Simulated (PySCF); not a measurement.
**sulfur difluoride (SF2): electronic excitations at several levels of theory**

How much do the electronic excitations of sulfur difluoride (SF2) (`FSF`) depend on the level of theory, and what does each level cost?

Computed with PySCF 2.14.0, with density-fitted response routines of our own, on a single molecule in the gas phase. Atoms are numbered from 0 throughout.

**What was measured.**

From NIST CCCBDB Release 22 (SRD 101), experimental dipoles, for the gas: dipole moment 1.05 D.

The results are compared with them further down.

## Step 1: The starting structure

3 atoms, charge 0, multiplicity 1; geometry from: MMFF94s.

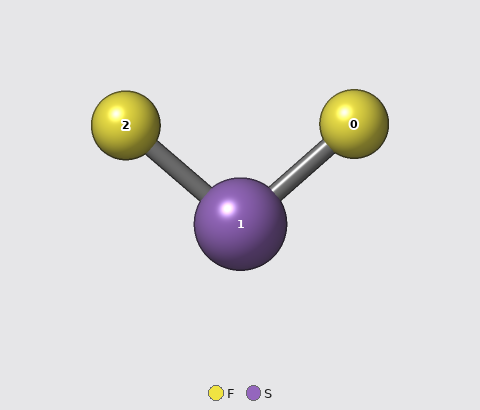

The starting geometry (fluorine yellow, sulfur purple), atoms numbered.

## Step 2: Optimising the geometry at PBE0-D3(BJ)/def2-SVP

The job: settings as JSON, then the geometry in Å.

```
{"job": {"xc": "PBE0", "basis": "def2-SVP", "d3": "d3bj", "grid": 1, "kind": "geom"}, "charge": 0, "multiplicity": 1}
F     -1.200519    -0.355059     0.000000
S     -0.003523     0.697980     0.000000
F      1.204042    -0.342921     0.000000
```

The log of the run:

```text
step   0  E = -597.19343231  max force = 0.012825
step   1  E = -597.19393048  max force = 0.001326
step   2  E = -597.19395943  max force = 0.000170
step   3  E = -597.19395924  max force = 0.000027
optimisation converged
```

Wall time 2.8 s (1 thread, shared host).

Step by step:

| step | energy from step 0 (eV) | largest force component (eV/Å) |
| --- | --- | --- |
| 0 | 0.0000 | 0.6595 |
| 1 | -0.0136 | 0.0682 |
| 2 | -0.0143 | 0.0087 |
| 3 | -0.0143 | 0.0014 |

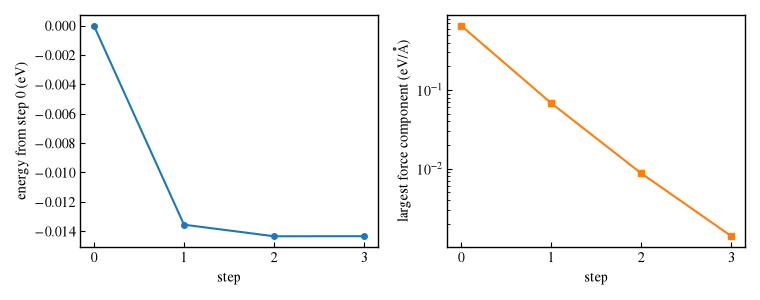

Energy and force, step by step.

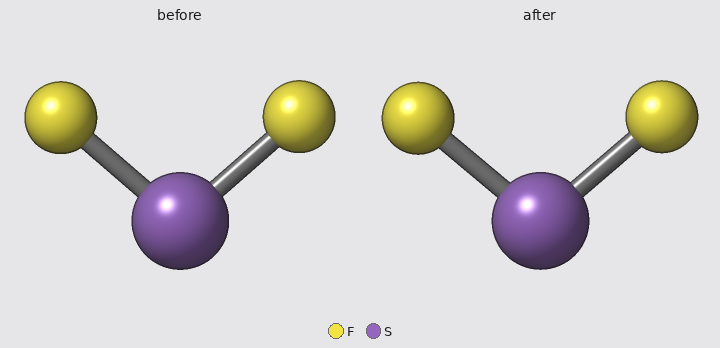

Before and after, at one scale.

Close pairs (by a distance rule), those that changed most:

```csv
bond,before (Å),after (Å),change (Å)
S1–F2,1.594,1.612,+0.018
F0–S1,1.594,1.612,+0.018
```

The final coordinates are the input of the step that follows.

```csv
at the end point,value
point group (found at 0.08 Å tolerance),C2v
"rotational constants (GHz, main isotopes)","26.760, 8.801, 6.623"
dipole moment (D),1.41
```

## Step 3: Excited states and response: PBE0/aug-cc-pVDZ

The job: settings as JSON, then the geometry in Å.

```
{"job": {"kind": "uv", "xc": "PBE0", "basis": "aug-cc-pVDZ"}, "charge": 0, "multiplicity": 1}
F     -1.226977    -0.355992    -0.000000
S     -0.004711     0.695242    -0.000000
F      1.231688    -0.339341     0.000000
```

With the program's defaults for keys left out, this is: TDDFT PBE0/aug-cc-pVDZ, vertical, gas phase, core orbitals frozen in the response.

The log of the run:

```text
coarse grid: 3800 points
cycle   1  E = -597.4639815999  dE =  3.602e-01  |g| = 5.271e-01  |ddm| = 2.729e+00
cycle   2  E = -597.3735804888  dE =  9.040e-02  |g| = 8.984e-01  |ddm| = 1.697e+00
cycle   3  E = -597.5148131727  dE = -1.412e-01  |g| = 5.885e-02  |ddm| = 1.020e+00
cycle   4  E = -597.5154592331  dE = -6.461e-04  |g| = 9.964e-03  |ddm| = 9.319e-02
cycle   5  E = -597.5154815707  dE = -2.234e-05  |g| = 8.143e-04  |ddm| = 1.940e-02
cycle   6  E = -597.5154817339  dE = -1.632e-07  |g| = 1.156e-04  |ddm| = 2.129e-03
final grid: 34960 points
cycle   7  E = -597.5197439852  dE = -8.094e-06  |g| = 1.519e-03  |ddm| = 2.551e-02
cycle   8  E = -597.5197443043  dE = -3.191e-07  |g| = 9.704e-04  |ddm| = 5.439e-03
cycle   9  E = -597.5197445155  dE = -2.112e-07  |g| = 1.897e-04  |ddm| = 2.444e-03
cycle  10  E = -597.5197445201  dE = -4.607e-09  |g| = 9.914e-05  |ddm| = 2.877e-04
cycle  11  E = -597.5197445218  dE = -1.710e-09  |g| = 1.606e-05  |ddm| = 1.083e-04
cycle  12  E = -597.5197445218  dE = -4.388e-11  |g| = 7.827e-06  |ddm| = 2.386e-05
converged SCF energy = -597.5197445218

Static polarisability (au): isotropic 22.854, principal 20.153 22.610 25.797

Singlet excitations
state   eV       nm        f      main configurations
  1   3.4640    357.9   0.00000   H->L 0.99
  2   4.5756    271.0   0.00272   H->L+1 0.99
  3   7.0349    176.2   0.07924   H->L+2 1.00
  4   8.0037    154.9   0.02907   H->L+3 0.99
  5   8.1795    151.6   0.00000   H->L+4 0.99
  6   8.1940    151.3   0.00330   H->L+5 0.98
  7   8.9093    139.2   0.00642   H-2->L 0.97
  8   8.9156    139.1   0.03313   H-1->L 0.69, H-2->L+1 0.27
  9   9.2586    133.9   0.00772   H-3->L 0.98
 10   9.4256    131.5   0.07131   H-1->L+1 0.94

Triplet excitations (Tamm-Dancoff, eV): 2.5621 3.2902 6.8134 7.1583
```

Run time: 2.5 s. Hardware: 1 thread, shared host.

Frontier orbitals and where they lie:

```
orbital      eV                      atoms
 HOMO−3  -13.19           F0 48 %, F2 48 %
 HOMO−2  -12.80           F2 49 %, F0 49 %
 HOMO−1  -12.30  S1 37 %, F0 31 %, F2 31 %
   HOMO   -7.44  S1 77 %, F0 12 %, F2 12 %
   LUMO   -1.93  S1 76 %, F2 12 %, F0 12 %
 LUMO+1   -1.16  S1 69 %, F0 15 %, F2 15 %
 LUMO+2    0.99    S1 89 %, F2 6 %, F0 6 %
```

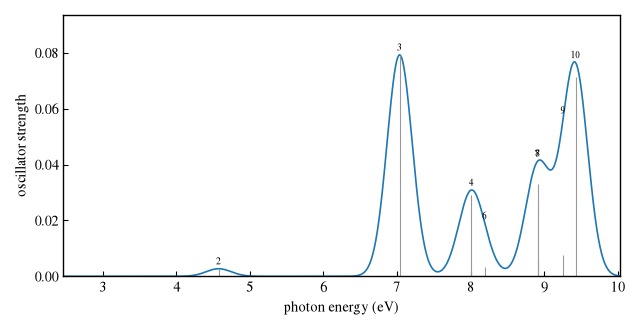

Absorption spectrum from the 10 singlet states computed; above the last one it falls off for lack of states. Lines are broadened to a width of 0.40 eV (Gaussian).

Ground-state properties from the same run:

```csv
property,computed,measured
dipole moment (D),1.11,1.05
polarisability (Å³),3.39,–
HOMO–LUMO gap (eV),5.51,–
−ε(HOMO) (eV),7.44,–
```

Measured: gas; NIST CCCBDB Release 22 (SRD 101), experimental dipoles.

## Step 4: Excited states and response: PBE0/aug-cc-pVTZ

The job: settings as JSON, then the geometry in Å.

```
{"job": {"kind": "uv", "xc": "PBE0", "basis": "aug-cc-pVTZ"}, "charge": 0, "multiplicity": 1}
F     -1.226977    -0.355992    -0.000000
S     -0.004711     0.695242    -0.000000
F      1.231688    -0.339341     0.000000
```

Level: TDDFT PBE0/aug-cc-pVTZ, vertical, gas phase, core orbitals frozen in the response.

The log of the run:

```text
coarse grid: 3800 points
cycle   1  E = -597.5300944276  dE =  3.489e-01  |g| = 6.000e-01  |ddm| = 2.539e+00
cycle   2  E = -597.4145784909  dE =  1.155e-01  |g| = 1.051e+00  |ddm| = 1.410e+00
cycle   3  E = -597.5881139956  dE = -1.735e-01  |g| = 6.046e-02  |ddm| = 9.124e-01
cycle   4  E = -597.5887082205  dE = -5.942e-04  |g| = 1.521e-02  |ddm| = 7.386e-02
cycle   5  E = -597.5887513095  dE = -4.309e-05  |g| = 1.400e-03  |ddm| = 1.754e-02
cycle   6  E = -597.5887517251  dE = -4.156e-07  |g| = 1.946e-04  |ddm| = 1.835e-03
final grid: 34960 points
cycle   7  E = -597.5953055870  dE = -2.362e-05  |g| = 2.635e-03  |ddm| = 2.849e-02
cycle   8  E = -597.5953054683  dE =  1.187e-07  |g| = 2.637e-03  |ddm| = 5.007e-03
cycle   9  E = -597.5953065249  dE = -1.057e-06  |g| = 9.210e-04  |ddm| = 3.076e-03
cycle  10  E = -597.5953066457  dE = -1.208e-07  |g| = 8.518e-05  |ddm| = 8.272e-04
cycle  11  E = -597.5953066472  dE = -1.456e-09  |g| = 1.605e-05  |ddm| = 1.086e-04
cycle  12  E = -597.5953066473  dE = -5.116e-11  |g| = 4.420e-06  |ddm| = 2.316e-05
converged SCF energy = -597.5953066473

Static polarisability (au): isotropic 23.815, principal 21.495 23.464 26.487

Singlet excitations
state   eV       nm        f      main configurations
  1   3.4148    363.1   0.00000   H->L 0.99
  2   4.5836    270.5   0.00354   H->L+1 0.99
  3   6.8451    181.1   0.07004   H->L+2 1.00
  4   7.7499    160.0   0.02325   H->L+3 1.00
  5   7.9051    156.8   0.00000   H->L+4 0.99
  6   7.9531    155.9   0.00539   H->L+5 0.98
  7   8.9050    139.2   0.03369   H-1->L 0.72, H-2->L+1 0.23
  8   8.9287    138.9   0.00510   H-2->L 0.97
  9   9.2768    133.6   0.00537   H-3->L 0.98
 10   9.4299    131.5   0.05285   H-1->L+1 0.91

Triplet excitations (Tamm-Dancoff, eV): 2.4960 3.2548 6.6465 7.1167
```

Wall time 5.3 s (1 thread, shared host).

In short: HOMO -7.42 eV, LUMO -1.94 eV; lowest singlet 3.41 eV.

## Step 5: Ultraviolet spectrum: PBE0/def2-TZVPD

The job: settings as JSON, then the geometry in Å.

```
{"job": {"kind": "uv", "xc": "PBE0", "basis": "def2-TZVPD"}, "charge": 0, "multiplicity": 1}
F     -1.226977    -0.355992    -0.000000
S     -0.004711     0.695242    -0.000000
F      1.231688    -0.339341     0.000000
```

Method: TDDFT PBE0/def2-TZVPD, vertical, gas phase, core orbitals frozen in the response.

The log of the run:

```text
coarse grid: 3800 points
cycle   1  E = -597.5351084866  dE =  3.451e-01  |g| = 6.111e-01  |ddm| = 1.454e+00
cycle   2  E = -597.4134801972  dE =  1.216e-01  |g| = 1.072e+00  |ddm| = 7.863e-01
cycle   3  E = -597.5941576441  dE = -1.807e-01  |g| = 6.446e-02  |ddm| = 4.875e-01
cycle   4  E = -597.5948217537  dE = -6.641e-04  |g| = 1.628e-02  |ddm| = 4.838e-02
cycle   5  E = -597.5948693809  dE = -4.763e-05  |g| = 1.454e-03  |ddm| = 1.180e-02
cycle   6  E = -597.5948698208  dE = -4.400e-07  |g| = 2.124e-04  |ddm| = 1.465e-03
final grid: 34960 points
cycle   7  E = -597.6034618514  dE = -2.268e-05  |g| = 3.799e-03  |ddm| = 1.253e-02
cycle   8  E = -597.6034601830  dE =  1.668e-06  |g| = 4.703e-03  |ddm| = 4.099e-03
cycle   9  E = -597.6034633648  dE = -3.182e-06  |g| = 1.046e-03  |ddm| = 2.578e-03
cycle  10  E = -597.6034635208  dE = -1.560e-07  |g| = 8.677e-05  |ddm| = 4.564e-04
cycle  11  E = -597.6034635223  dE = -1.490e-09  |g| = 2.145e-05  |ddm| = 7.868e-05
cycle  12  E = -597.6034635224  dE = -9.572e-11  |g| = 5.366e-06  |ddm| = 2.015e-05
converged SCF energy = -597.6034635224

Static polarisability (au): isotropic 24.108, principal 21.926 23.737 26.661

Singlet excitations
state   eV       nm        f      main configurations
  1   3.3418    371.0   0.00000   H->L 0.99
  2   4.5538    272.3   0.00385   H->L+1 0.99
  3   6.7922    182.5   0.06731   H->L+2 0.99
  4   7.5553    164.1   0.02021   H->L+3 1.00
  5   7.7253    160.5   0.00000   H->L+4 0.99
  6   7.7822    159.3   0.00400   H->L+5 0.98
  7   8.8571    140.0   0.03075   H-1->L 0.72, H-2->L+1 0.19
  8   8.8994    139.3   0.00419   H-2->L 0.97
  9   9.2337    134.3   0.00160   H-3->L 0.96
 10   9.2909    133.4   0.00000   H->L+6 0.99

Triplet excitations (Tamm-Dancoff, eV): 2.4194 3.1988 6.5983 7.0651
```

Run time: 5.8 s. Hardware: 1 thread, shared host.

Key values: HOMO -7.40 eV, LUMO -1.99 eV; lowest singlet 3.34 eV.

## Step 6: TDDFT and polarisability: PBE0/6-31+G*

The job: settings as JSON, then the geometry in Å.

```
{"job": {"kind": "uv", "xc": "PBE0", "basis": "6-31+G*"}, "charge": 0, "multiplicity": 1}
F     -1.226977    -0.355992    -0.000000
S     -0.004711     0.695242    -0.000000
F      1.231688    -0.339341     0.000000
```

Method: TDDFT PBE0/6-31+G*, vertical, gas phase, core orbitals frozen in the response.

The log of the run:

```text
coarse grid: 3800 points
cycle   1  E = -597.4322439217  dE =  3.531e-01  |g| = 5.099e-01  |ddm| = 2.080e+00
cycle   2  E = -597.3535985845  dE =  7.865e-02  |g| = 8.532e-01  |ddm| = 9.363e-01
cycle   3  E = -597.4816580186  dE = -1.281e-01  |g| = 5.569e-02  |ddm| = 5.734e-01
cycle   4  E = -597.4822665765  dE = -6.086e-04  |g| = 8.783e-03  |ddm| = 5.999e-02
cycle   5  E = -597.4822852239  dE = -1.865e-05  |g| = 7.160e-04  |ddm| = 1.051e-02
cycle   6  E = -597.4822853686  dE = -1.448e-07  |g| = 9.878e-05  |ddm| = 1.295e-03
final grid: 34960 points
cycle   7  E = -597.4755725786  dE = -8.142e-06  |g| = 1.603e-03  |ddm| = 1.386e-02
cycle   8  E = -597.4755729018  dE = -3.232e-07  |g| = 1.228e-03  |ddm| = 3.099e-03
cycle   9  E = -597.4755731672  dE = -2.653e-07  |g| = 3.376e-04  |ddm| = 1.203e-03
cycle  10  E = -597.4755731879  dE = -2.073e-08  |g| = 7.258e-05  |ddm| = 3.123e-04
cycle  11  E = -597.4755731889  dE = -1.014e-09  |g| = 1.339e-05  |ddm| = 5.664e-05
cycle  12  E = -597.4755731889  dE = -2.910e-11  |g| = 8.843e-06  |ddm| = 1.734e-05
converged SCF energy = -597.4755731889

Static polarisability (au): isotropic 19.661, principal 17.116 19.010 22.857

Singlet excitations
state   eV       nm        f      main configurations
  1   3.4177    362.8   0.00000   H->L 1.00
  2   4.6048    269.2   0.00403   H->L+1 0.99
  3   6.8647    180.6   0.08483   H->L+2 1.00
  4   8.0648    153.7   0.02432   H->L+3 0.99
  5   8.3161    149.1   0.00000   H->L+4 0.99
  6   8.3266    148.9   0.00077   H->L+5 0.98
  7   8.8178    140.6   0.00724   H-2->L 0.97
  8   8.8863    139.5   0.04242   H-1->L 0.66, H-2->L+1 0.30
  9   9.1522    135.5   0.00869   H-3->L 0.98
 10   9.4402    131.3   0.08836   H-1->L+1 0.95

Triplet excitations (Tamm-Dancoff, eV): 2.5007 3.2888 6.6575 7.1227
```

Run time: 2 s. Hardware: 1 thread, shared host.

This run: HOMO -7.50 eV, LUMO -2.04 eV; lowest singlet 3.42 eV.

## Step 7: Run by run: electronic excitations

Excitations and ground-state properties, with basis size and wall time:

| run | lowest singlet (eV) | brightest (eV) | f | gap (eV) | α (Å³) | μ (D) | functions | time |
| --- | --- | --- | --- | --- | --- | --- | --- | --- |
| PBE0/aug-cc-pVDZ | 3.46 | 7.03 | 0.079 | 5.51 | 3.39 | 1.11 | 73 | 2.5 s |
| PBE0/aug-cc-pVTZ | 3.41 | 6.85 | 0.070 | 5.48 | 3.53 | 1.09 | 142 | 5.3 s |
| PBE0/def2-TZVPD | 3.34 | 6.79 | 0.067 | 5.41 | 3.57 | 1.07 | 126 | 5.8 s |
| PBE0/6-31+G* | 3.42 | 9.44 | 0.088 | 5.46 | 2.91 | 1.37 | 58 | 2 s |

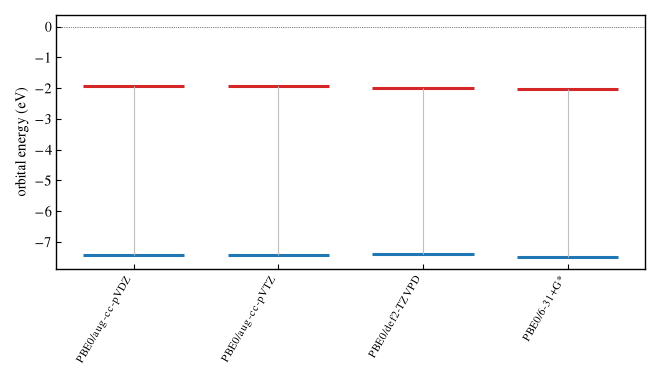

HOMO (blue) and LUMO (red) run by run.

Measured dipole: 1.05 D (gas; NIST CCCBDB Release 22 (SRD 101), experimental dipoles).

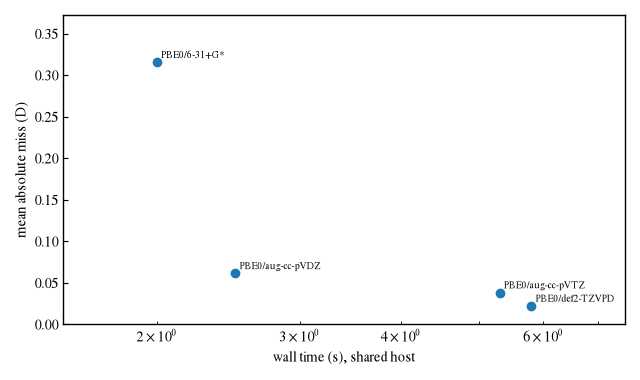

Cost against miss for the measured dipole.

## Step 8: Results

| quantity | value |
| --- | --- |
| point group | C2v |
| rotational constants (main isotopes) | 26.76, 8.80, 6.62 GHz |
| lowest singlet (PBE0/aug-cc-pVDZ) | 3.46 eV (358 nm), f = 0.000 |
| brightest single state of those computed | state 3, 7.03 eV, f = 0.079 |
| lowest triplet | 2.56 eV |
| range of the lowest singlet | 3.34 to 3.46 eV |

What this shows: Single values in the summary come from the first run of each kind that ended normally (PBE0/aug-cc-pVDZ), which need not be the best level. The optimisation took 3 steps and gained 0.014 eV; among the close pairs (by a distance rule), S1–F2 changed most, from 1.594 to 1.612 Å. The lowest singlet, at 3.46 eV, is HOMO→LUMO 0.99 and is dark; of the 10 states computed, the strongest absorption comes from state 3 at 7.03 eV (the last state computed is bright too, and its partners may lie past the list). The lowest triplet lies 0.90 eV below the lowest singlet (triplets in Tamm-Dancoff, singlets in full TDDFT). The dipole moment, 1.11 D, compares with 1.05 D measured. The lowest singlet runs from 3.34 eV (PBE0/def2-TZVPD) to 3.46 eV (PBE0/aug-cc-pVDZ), while the orbital gap spans 5.41 to 5.51 eV. The lowest state need not be the same one in every run. The runs solved for a few states only, so the brightest column depends on that window. For the measured dipole, PBE0/def2-TZVPD misses least (0.02 D, 5.8 s) and PBE0/6-31+G* most (0.32 D, 2 s). One molecule ranks no method: errors cancel, and vibration and temperature are missing from all runs.
